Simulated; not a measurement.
# Geometry relaxation of CH₃ClCu (charge +1)

CH₃ClCu, charge +1, computed with RKS PBE-D4/def2-SVP.

Figures and captions count atoms from 1; the log counts them from 0 in places.

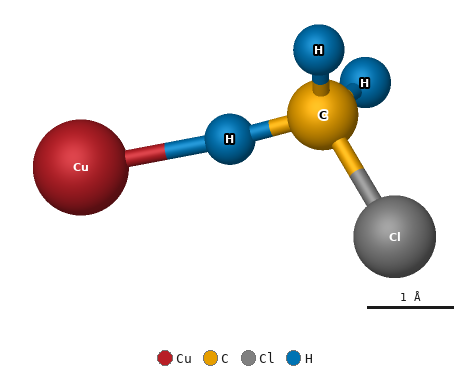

Fig. 1: The structure as given in the input (ball-and-stick view, seen at a tilt). Sticks mark near contacts. Bond lengths as drawn: Cu–H 1.80 Å, C–Cl 1.77 Å and C–H 1.09 to 1.16 Å.

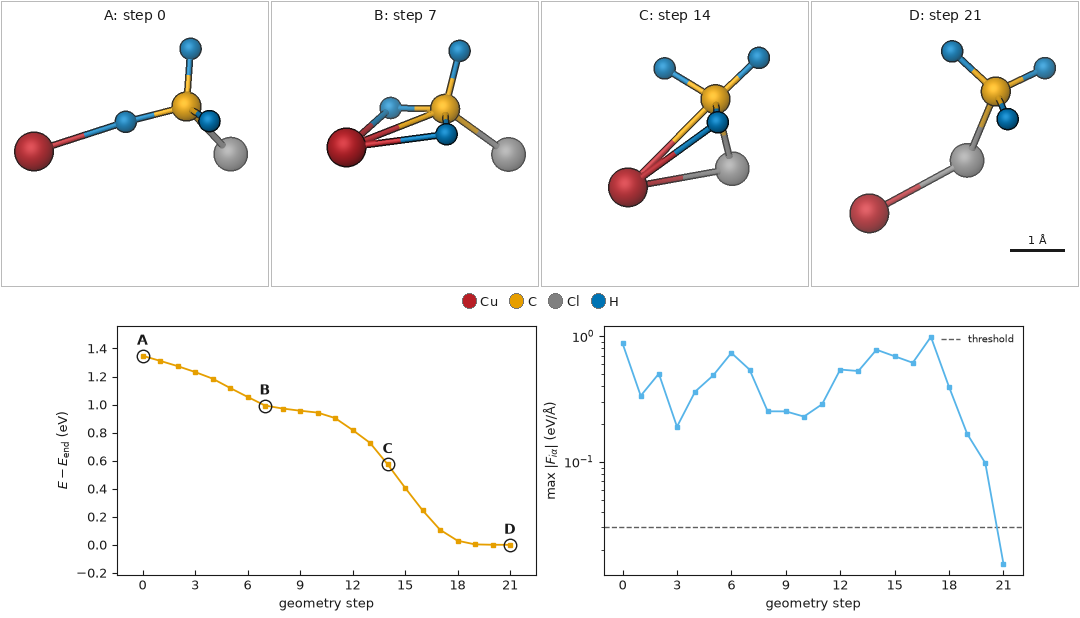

Fig. 2: Frames of the relaxation (ball-and-stick view, seen at a tilt) above the curves, on which the letters mark them (the first geometry is step 0 here and step 1 in the log).

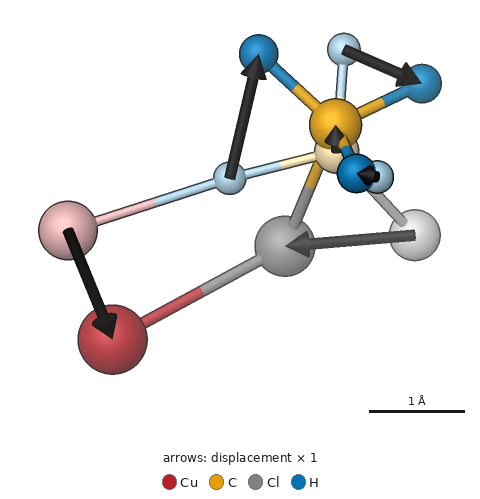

Fig. 3: Start (faint) and end (solid) with the displacements as black arrows, at true length (ball-and-stick view, seen at a tilt). The two geometries are laid on each other by the best rigid fit. Cl3 moves most after the best rigid fit: 1.39 Å. By element the largest moves are Cl 1.39 Å, H 1.36 Å, Cu 1.35 Å, C 0.31 Å. Distances before and after: Cu1–Cl3 3.946 → 2.194 Å, Cu1–H4 1.800 → 3.421 Å, C2–Cl3 1.768 → 1.842 Å, C2–H4 1.162 → 1.103 Å. New bonds form: Cu1–Cl3 (3.95 → 2.19 Å). Bonds break: Cu1–H4 (1.80 → 3.42 Å). Among the angles that change: Cl3–C2–H5 109.9° → 104.0°, H4–C2–H6 108.3° → 113.4°, H4–C2–H5 108.1° → 111.7°. The energy falls by 1.348 eV in 21 geometry steps. The largest force component goes from 0.88 to 0.015 eV/Å. (Atoms are counted from 1 in the order of the input.)

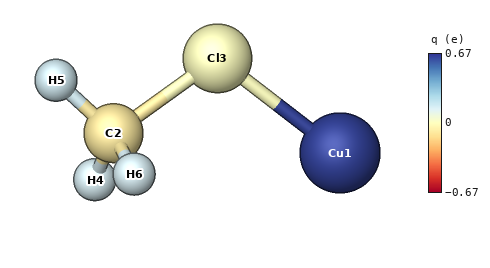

Fig. 4: Mulliken charges, as the colour of each atom (ball-and-stick view, seen at a tilt; atoms are numbered from 1 in the order of the input; Mulliken charges depend strongly on the basis). By element: Cu +0.64, C −0.08, Cl 0.00 and H +0.14 to +0.16 e.

The input and output of the run follow.

## Input file
```yaml
crystal:
  periodic: [false, false, false]
  atoms:
    - {symbol: Cu, position_ang: [-0.039900, -0.033800, -2.485400]}
    - {symbol: C, position_ang: [0.116100, -0.060500, 0.466600]}
    - {symbol: Cl, position_ang: [-1.242000, 0.824600, 1.173400]}
    - {symbol: H, position_ang: [-0.011700, -0.105500, -0.687200]}
    - {symbol: H, position_ang: [0.129400, -1.080200, 0.844700]}
    - {symbol: H, position_ang: [1.048100, 0.455300, 0.687800]}
basis:
  gaussian: {orbitals: def2-SVP}
total_charge: 1
hamiltonian: {xc: pbe, dispersion: d4}
relax: {f_tol: 0.03, max_steps: 250}
```

Command:
```bash
dft run in.yaml --threads 4 --pin off --events-out ev --progress --plain --max-ram 9574MiB
```

## The program's output
```
Functional definition: PBE
  name "PBE"
  cite "Perdew, Burke & Ernzerhof, Phys. Rev. Lett. 77, 3865 (1996) doi:10.1103/PhysRevLett.77.3865"
  parent pbe
  parameter kappa = 0.804
  parameter beta = 0.06672455060314922
  exchange = pbe_x(kappa = kappa, mu = beta*pi^2/3)
  correlation = pbe_c(beta = beta)
911 factors; their error is unknown
mean field evaluation 1: about -58199.5458 eV, gradient 9.7e1 eV
mean field evaluation 2: about -57509.3292 eV, gradient 2.2e2 eV
mean field evaluation 4: about -58127.6159 eV, gradient 1.7e2 eV
mean field evaluation 8: about -58216.0786 eV, gradient 1.4e-1 eV
mean field -58216.03630551 eV, -2139.3998739807 hartree, gradient 2.2e-5 eV, S^2 0.000000; 0 other end points of the search recorded, 0 dependent functions left out
the calculation of the forces begins
reference -58216.03638573 eV, -2139.3998769288 hartree; 27, 27 occupied and 51, 51 virtual orbitals, 911 factors
relax step   1: F+E_penalty+E_count = -58216.13373851 eV  Δ(F+E_penalty+E_count) = +0.000e0 eV  max|allowed force component| = 8.751e-1 eV/Å  Δτ_max = 0.0000 Å  (51 SCF iters, accepted)
these checks for a lower state are left out or cut short: starts, cluster_reference, orbital_swaps, neighbouring_geometries, increment
911 factors; their error is unknown
mean field evaluation 16: about -58216.1167 eV, gradient 4.3e-2 eV
mean field -58216.07452647 eV, -2139.4012785753 hartree, gradient 1.7e-5 eV, S^2 0.000000; 0 other end points of the search recorded, 0 dependent functions left out
[... from here on the field's lines of each further geometry are left out, up to the last ...]
relax step   2: F+E_penalty+E_count = -58216.16985268 eV  Δ(F+E_penalty+E_count) = -3.611e-2 eV  max|allowed force component| = 3.354e-1 eV/Å  Δτ_max = 0.0628 Å  (29 SCF iters, accepted)
relax step   3: F+E_penalty+E_count = -58216.20737345 eV  Δ(F+E_penalty+E_count) = -3.752e-2 eV  max|allowed force component| = 5.030e-1 eV/Å  Δτ_max = 0.1827 Å  (35 SCF iters, accepted)
relax step   4: F+E_penalty+E_count = -58216.24952160 eV  Δ(F+E_penalty+E_count) = -4.215e-2 eV  max|allowed force component| = 1.903e-1 eV/Å  Δτ_max = 0.1411 Å  (29 SCF iters, accepted)
relax step   5: F+E_penalty+E_count = -58216.29660364 eV  Δ(F+E_penalty+E_count) = -4.708e-2 eV  max|allowed force component| = 3.620e-1 eV/Å  Δτ_max = 0.1942 Å  (36 SCF iters, accepted)
relax step   6: F+E_penalty+E_count = -58216.36311396 eV  Δ(F+E_penalty+E_count) = -6.651e-2 eV  max|allowed force component| = 4.881e-1 eV/Å  Δτ_max = 0.1954 Å  (33 SCF iters, accepted)
relax step   7: F+E_penalty+E_count = -58216.42674382 eV  Δ(F+E_penalty+E_count) = -6.363e-2 eV  max|allowed force component| = 7.358e-1 eV/Å  Δτ_max = 0.1950 Å  (35 SCF iters, accepted)
relax step   8: F+E_penalty+E_count = -58216.48856566 eV  Δ(F+E_penalty+E_count) = -6.182e-2 eV  max|allowed force component| = 5.423e-1 eV/Å  Δτ_max = 0.1954 Å  (36 SCF iters, accepted)
relax step   9: F+E_penalty+E_count = -58216.50999869 eV  Δ(F+E_penalty+E_count) = -2.143e-2 eV  max|allowed force component| = 2.524e-1 eV/Å  Δτ_max = 0.0883 Å  (29 SCF iters, accepted)
relax step  10: F+E_penalty+E_count = -58216.52551655 eV  Δ(F+E_penalty+E_count) = -1.552e-2 eV  max|allowed force component| = 2.521e-1 eV/Å  Δτ_max = 0.1871 Å  (34 SCF iters, accepted)
relax step  11: F+E_penalty+E_count = -58216.53887607 eV  Δ(F+E_penalty+E_count) = -1.336e-2 eV  max|allowed force component| = 2.292e-1 eV/Å  Δτ_max = 0.0861 Å  (28 SCF iters, accepted)
relax step  12: F+E_penalty+E_count = -58216.57778388 eV  Δ(F+E_penalty+E_count) = -3.891e-2 eV  max|allowed force component| = 2.873e-1 eV/Å  Δτ_max = 0.1928 Å  (35 SCF iters, accepted)
relax step  13: F+E_penalty+E_count = -58216.66273823 eV  Δ(F+E_penalty+E_count) = -8.495e-2 eV  max|allowed force component| = 5.425e-1 eV/Å  Δτ_max = 0.1959 Å  (35 SCF iters, accepted)
relax step  14: F+E_penalty+E_count = -58216.75482276 eV  Δ(F+E_penalty+E_count) = -9.208e-2 eV  max|allowed force component| = 5.281e-1 eV/Å  Δτ_max = 0.1430 Å  (35 SCF iters, accepted)
relax step  15: F+E_penalty+E_count = -58216.90705463 eV  Δ(F+E_penalty+E_count) = -1.522e-1 eV  max|allowed force component| = 7.804e-1 eV/Å  Δτ_max = 0.1892 Å  (36 SCF iters, accepted)
relax step  16: F+E_penalty+E_count = -58217.07423452 eV  Δ(F+E_penalty+E_count) = -1.672e-1 eV  max|allowed force component| = 6.924e-1 eV/Å  Δτ_max = 0.1951 Å  (36 SCF iters, accepted)
relax step  17: F+E_penalty+E_count = -58217.23519241 eV  Δ(F+E_penalty+E_count) = -1.610e-1 eV  max|allowed force component| = 6.145e-1 eV/Å  Δτ_max = 0.1948 Å  (36 SCF iters, accepted)
relax step  18: F+E_penalty+E_count = -58217.37436380 eV  Δ(F+E_penalty+E_count) = -1.392e-1 eV  max|allowed force component| = 9.883e-1 eV/Å  Δτ_max = 0.1969 Å  (36 SCF iters, accepted)
relax step  19: F+E_penalty+E_count = -58217.45236042 eV  Δ(F+E_penalty+E_count) = -7.800e-2 eV  max|allowed force component| = 3.945e-1 eV/Å  Δτ_max = 0.1942 Å  (36 SCF iters, accepted)
relax step  20: F+E_penalty+E_count = -58217.47874009 eV  Δ(F+E_penalty+E_count) = -2.638e-2 eV  max|allowed force component| = 1.668e-1 eV/Å  Δτ_max = 0.2000 Å  (36 SCF iters, accepted)
relax step  21: F+E_penalty+E_count = -58217.48127007 eV  Δ(F+E_penalty+E_count) = -2.530e-3 eV  max|allowed force component| = 9.756e-2 eV/Å  Δτ_max = 0.0467 Å  (30 SCF iters, accepted)
the calculation of the forces begins
reference -58217.38909697 eV, -2139.4495881502 hartree; 27, 27 occupied and 51, 51 virtual orbitals, 911 factors
relax step  22: F+E_penalty+E_count = -58217.48185860 eV  Δ(F+E_penalty+E_count) = -5.885e-4 eV  max|allowed force component| = 1.543e-2 eV/Å  Δτ_max = 0.0087 Å  (31 SCF iters, accepted)
911 factors; their error is unknown
mean field -58217.38902647 eV, -2139.4495855593 hartree, gradient 1.5e-5 eV, S^2 0.000000; 1 other end points of the search recorded, 0 dependent functions left out
the calculation of the forces begins
reference -58217.38909697 eV, -2139.4495881502 hartree; 27, 27 occupied and 51, 51 virtual orbitals, 911 factors
Total energy: -58217.48192910 eV, -2139.4529996678 hartree
Atom 0 at    -0.320756     1.932000    -1.763957 Å, force     0.000702     0.002338    -0.005876 eV/Å
Atom 1 at     0.148993    -0.545891     0.352488 Å, force     0.009608    -0.015431    -0.005449 eV/Å
Atom 2 at    -0.676307     1.096216     0.233246 Å, force    -0.001713    -0.000261     0.006195 eV/Å
Atom 3 at    -0.306630    -1.207055    -0.403666 Å, force    -0.004613     0.003714    -0.001779 eV/Å
Atom 4 at    -0.075920    -0.884643     1.379066 Å, force    -0.004848     0.003137     0.006760 eV/Å
Atom 5 at     1.230620    -0.390728     0.202722 Å, force     0.000864     0.006503     0.000149 eV/Å
Dipole moment:     0.224706    -0.135022    -0.381676 e Å
```

## Trajectory as extended XYZ (Å, eV, eV/Å), 22 frames, from step=1 to step=22
```
6
Properties=species:S:1:pos:R:3:forces:R:3 step=1 energy=-58216.13374
Cu   -0.0399   -0.0338   -2.4854    0.0584  -0.0158   0.1594
C     0.1161   -0.0605    0.4666   -0.8751   0.6932   0.2585
Cl   -1.2420    0.8246    1.1734    0.2843  -0.1982  -0.1915
H    -0.0117   -0.1055   -0.6872   -0.0316  -0.0970  -0.1374
H     0.1294   -1.0802    0.8447   -0.0026  -0.6765  -0.0214
H     1.0481    0.4553    0.6878    0.5665   0.2944  -0.0677
6
Properties=species:S:1:pos:R:3:forces:R:3 step=2 energy=-58216.16985
Cu    0.0107   -0.0528   -2.4535    0.0595  -0.0059   0.1162
C     0.1000   -0.0481    0.4706   -0.3236   0.3354   0.2997
Cl   -1.2386    0.8248    1.2096    0.2922  -0.1933  -0.1772
H    -0.0550   -0.0977   -0.6797   -0.1589  -0.0310  -0.2133
H     0.1255   -1.0962    0.8100    0.0188  -0.1477  -0.0160
H     1.0574    0.4699    0.6429    0.1120   0.0425  -0.0094
6
Properties=species:S:1:pos:R:3:forces:R:3 step=3 energy=-58216.20737
Cu    0.1742   -0.1084   -2.3937    0.0237   0.0127   0.1644
C     0.0598   -0.0264    0.4636    0.5030  -0.1656  -0.1128
Cl   -1.1981    0.8106    1.3274    0.0869  -0.0505  -0.1154
H    -0.2125   -0.0616   -0.6795   -0.2529   0.0585  -0.0402
H     0.1270   -1.1039    0.7477   -0.0010   0.3223   0.0080
H     1.0496    0.4896    0.5344   -0.3598  -0.1774   0.0961
6
Properties=species:S:1:pos:R:3:forces:R:3 step=4 energy=-58216.24952
Cu    0.2826   -0.1317   -2.3064   -0.0041   0.0274   0.1903
C     0.0501   -0.0295    0.4270    0.0195   0.0417  -0.1694
Cl   -1.1562    0.8025    1.3781    0.0530  -0.0522  -0.1174
H    -0.3450   -0.0376   -0.6832   -0.0919  -0.0009   0.0769
H     0.1436   -1.0920    0.7158   -0.0205  -0.0406   0.0169
H     1.0249    0.4882    0.4686    0.0440   0.0245   0.0027
6
Properties=species:S:1:pos:R:3:forces:R:3 step=5 energy=-58216.29660
Cu    0.3556   -0.1063   -2.1283    0.0989   0.0400   0.0510
C     0.0490   -0.0373    0.3836   -0.0549  -0.0071  -0.3620
Cl   -1.1210    0.8039    1.3649   -0.0553   0.0900   0.0862
H    -0.4608   -0.0536   -0.6853   -0.0723  -0.0869   0.2416
H     0.1544   -1.0941    0.6899    0.0300  -0.0323  -0.0093
H     1.0228    0.4873    0.3750    0.0536  -0.0036  -0.0075
6
Properties=species:S:1:pos:R:3:forces:R:3 step=6 energy=-58216.36311
Cu    0.4671   -0.0466   -1.9794    0.0369   0.0890   0.1813
C     0.0331   -0.0497    0.3348   -0.4881  -0.0413  -0.4400
Cl   -1.0779    0.8328    1.3770    0.1409   0.0200  -0.0173
H    -0.5992   -0.1186   -0.6705    0.1878  -0.1117   0.2954
H     0.1685   -1.0925    0.6789    0.0320   0.0055   0.0182
H     1.0084    0.4745    0.2591    0.0904   0.0386  -0.0377
6
Properties=species:S:1:pos:R:3:forces:R:3 step=7 energy=-58216.42674
Cu    0.5435    0.0392   -1.8218    0.1019   0.1288  -0.1012
C     0.0064   -0.0677    0.2860   -0.7358  -0.1963  -0.1650
Cl   -1.0266    0.8705    1.3666    0.1473   0.0374  -0.0505
H    -0.6830   -0.2060   -0.6654    0.1841  -0.1076   0.3261
H     0.1751   -1.0893    0.6806    0.0511   0.0457   0.0095
H     0.9845    0.4532    0.1538    0.2514   0.0920  -0.0189
6
Properties=species:S:1:pos:R:3:forces:R:3 step=8 energy=-58216.48857
Cu    0.6027    0.2163   -1.7643   -0.0298   0.0739  -0.0590
C    -0.0401   -0.1053    0.2630   -0.5423  -0.2379  -0.0506
Cl   -0.9645    0.9471    1.3325    0.0308  -0.0012  -0.0964
H    -0.7264   -0.3654   -0.6473    0.3199   0.0609   0.3225
H     0.1666   -1.0891    0.7438    0.0569   0.1825  -0.1070
H     0.9617    0.3962    0.0723    0.1644  -0.0782  -0.0096
6
Properties=species:S:1:pos:R:3:forces:R:3 step=9 energy=-58216.51000
Cu    0.5676    0.2969   -1.7566   -0.0169   0.0493  -0.0485
C    -0.0437   -0.1188    0.2679   -0.2524  -0.1825  -0.1201
Cl   -0.9665    0.9756    1.2785   -0.0674   0.0934   0.0506
H    -0.7025   -0.4237   -0.6351    0.1742  -0.0072   0.1929
H     0.1710   -1.0823    0.7828    0.0289   0.1188  -0.0946
H     0.9741    0.3522    0.0625    0.1335  -0.0718   0.0197
6
Properties=species:S:1:pos:R:3:forces:R:3 step=10 energy=-58216.52552
Cu    0.4958    0.4687   -1.7379   -0.0737  -0.0244   0.1638
C    -0.0503   -0.1352    0.2680    0.1494  -0.0747  -0.2521
Cl   -0.9786    1.0471    1.1851    0.0962  -0.0976  -0.1290
H    -0.6585   -0.5660   -0.6078    0.0907   0.1767   0.1005
H     0.1725   -1.0589    0.8438   -0.0304   0.0248   0.0978
H     1.0191    0.2442    0.0488   -0.2322  -0.0049   0.0189
6
Properties=species:S:1:pos:R:3:forces:R:3 step=11 energy=-58216.53888
Cu    0.4498    0.5299   -1.6985   -0.0395   0.0205   0.0601
C    -0.0433   -0.1547    0.2586    0.2292  -0.0760   0.0275
Cl   -0.9644    1.0683    1.1254   -0.0296   0.0213  -0.0363
H    -0.6377   -0.5970   -0.6077   -0.0335   0.0071  -0.0315
H     0.1692   -1.0580    0.8739   -0.0540   0.0485  -0.0024
H     1.0263    0.2114    0.0482   -0.0725  -0.0214  -0.0174
6
Properties=species:S:1:pos:R:3:forces:R:3 step=12 energy=-58216.57778
Cu    0.3483    0.6786   -1.6295   -0.0943   0.0796   0.1116
C    -0.0184   -0.1898    0.2529    0.1787  -0.2873   0.0229
Cl   -0.9532    1.1185    0.9943    0.0068   0.0956  -0.0897
H    -0.5941   -0.6820   -0.5963    0.0392   0.0002  -0.0047
H     0.1558   -1.0525    0.9393   -0.0682   0.1257  -0.0348
H     1.0616    0.1271    0.0393   -0.0622  -0.0137  -0.0053
6
Properties=species:S:1:pos:R:3:forces:R:3 step=13 energy=-58216.66274
Cu    0.2485    0.8326   -1.5610   -0.1629   0.1368   0.2044
C     0.0024   -0.2281    0.2500    0.2631  -0.5425  -0.2204
Cl   -0.9348    1.1681    0.8635    0.0922   0.0397  -0.2456
H    -0.5475   -0.7778   -0.5841    0.1266   0.2109   0.1535
H     0.1399   -1.0385    1.0006   -0.1098   0.1376   0.1097
H     1.0915    0.0436    0.0309   -0.2093   0.0176  -0.0016
6
Properties=species:S:1:pos:R:3:forces:R:3 step=14 energy=-58216.75482
Cu    0.1740    0.9546   -1.5655   -0.2391   0.1577   0.3796
C     0.0273   -0.2729    0.2554    0.2537  -0.5281  -0.0636
Cl   -0.9185    1.1742    0.7821    0.1605   0.0744  -0.4754
H    -0.4952   -0.8285   -0.5777    0.0395   0.1364   0.1603
H     0.1085   -1.0195    1.0787   -0.0510   0.1423  -0.0621
H     1.1039   -0.0080    0.0270   -0.1636   0.0172   0.0612
6
Properties=species:S:1:pos:R:3:forces:R:3 step=15 energy=-58216.90706
Cu    0.0937    1.1248   -1.5466   -0.2648   0.2432   0.3190
C     0.0504   -0.3201    0.2572    0.1912  -0.7804   0.0009
Cl   -0.8935    1.1932    0.6636    0.2664  -0.0643  -0.5549
H    -0.4680   -0.9171   -0.5453    0.1510   0.3340   0.1920
H     0.0924   -1.0025    1.1345   -0.1185   0.2214   0.0712
H     1.1250   -0.0785    0.0363   -0.2253   0.0460  -0.0283
6
Properties=species:S:1:pos:R:3:forces:R:3 step=16 energy=-58217.07424
Cu    0.0074    1.2893   -1.6063   -0.3055   0.3088   0.3407
C     0.0773   -0.3801    0.2810    0.1315  -0.5113   0.4707
Cl   -0.8611    1.1792    0.5730    0.3537  -0.1124  -0.6924
H    -0.4179   -0.9604   -0.5218   -0.0416   0.0352  -0.0140
H     0.0567   -0.9912    1.2122   -0.0905   0.2346  -0.1090
H     1.1377   -0.1369    0.0618   -0.0476   0.0450   0.0040
6
Properties=species:S:1:pos:R:3:forces:R:3 step=17 energy=-58217.23519
Cu   -0.0707    1.4583   -1.6635   -0.2833   0.2820   0.3059
C     0.1020   -0.4363    0.3148   -0.1231  -0.1582  -0.4616
Cl   -0.8239    1.1614    0.4839    0.3628  -0.1768  -0.6145
H    -0.3952   -1.0247   -0.4962    0.2170   0.1944   0.3346
H     0.0297   -0.9735    1.2654   -0.1004  -0.0726   0.3929
H     1.1581   -0.1852    0.0955   -0.0730  -0.0688   0.0427
6
Properties=species:S:1:pos:R:3:forces:R:3 step=18 energy=-58217.37436
Cu   -0.1599    1.6334   -1.6763   -0.0990   0.2877  -0.1420
C     0.1226   -0.4912    0.3196    0.0019   0.1360   0.9883
Cl   -0.7732    1.1422    0.3700    0.1517  -0.2740  -0.0752
H    -0.3580   -1.0814   -0.4600   -0.1735  -0.3246  -0.2968
H    -0.0083   -0.9581    1.3338    0.0537   0.3153  -0.5327
H     1.1767   -0.2450    0.1128    0.0652  -0.1405   0.0584
6
Properties=species:S:1:pos:R:3:forces:R:3 step=19 energy=-58217.45236
Cu   -0.2301    1.7995   -1.7485   -0.0877   0.0648   0.1127
C     0.1365   -0.5276    0.3553   -0.1812   0.2860  -0.3945
Cl   -0.7378    1.1180    0.2962    0.1748  -0.2248  -0.1017
H    -0.3373   -1.1480   -0.4255    0.0578  -0.0572   0.0800
H    -0.0276   -0.9307    1.3613   -0.1077   0.0039   0.2766
H     1.1963   -0.3112    0.1611    0.1440  -0.0727   0.0269
6
Properties=species:S:1:pos:R:3:forces:R:3 step=20 energy=-58217.47874
Cu   -0.3305    1.9693   -1.7815    0.0019  -0.0667   0.0810
C     0.1516   -0.5579    0.3635   -0.0327   0.1115  -0.1668
Cl   -0.6732    1.0919    0.2135    0.0249  -0.0469   0.0135
H    -0.3030   -1.2174   -0.3945   -0.0069  -0.0265   0.0209
H    -0.0752   -0.8880    1.3917   -0.0303   0.0356   0.0277
H     1.2304   -0.3981    0.2071    0.0431  -0.0070   0.0237
6
Properties=species:S:1:pos:R:3:forces:R:3 step=21 energy=-58217.48127
Cu   -0.3169    1.9293   -1.7615   -0.0091   0.0001   0.0205
C     0.1500   -0.5461    0.3485   -0.0436   0.0169   0.0976
Cl   -0.6820    1.0977    0.2396    0.0474  -0.0410  -0.0630
H    -0.3070   -1.2100   -0.4042   -0.0134   0.0191  -0.0149
H    -0.0759   -0.8797    1.3776    0.0203  -0.0202  -0.0299
H     1.2318   -0.3913    0.1999   -0.0015   0.0251  -0.0103
6
Properties=species:S:1:pos:R:3:forces:R:3 step=22 energy=-58217.48186
Cu   -0.3208    1.9320   -1.7640    0.0007   0.0023  -0.0059
C     0.1490   -0.5459    0.3525    0.0096  -0.0154  -0.0054
Cl   -0.6763    1.0962    0.2332   -0.0017  -0.0003   0.0062
H    -0.3066   -1.2071   -0.4037   -0.0046   0.0037  -0.0018
H    -0.0759   -0.8846    1.3791   -0.0048   0.0031   0.0068
H     1.2306   -0.3907    0.2027    0.0009   0.0065   0.0001
```

## Key numbers

- outcome: converged
- total energy: −58217.4819 eV
- mean-field energy: −58217.3891 eV
- dispersion energy: −0.0928 eV
- SCF solution under orbital rotations: stable
- largest force (length of the vector) at the end: 0.019 eV/Å
- hardware: 4 threads of Arm Neoverse V1, 23 GiB of memory available, shared host
- wall time: 20 s (CPU time 68 s)
- peak memory: 0.13 GiB
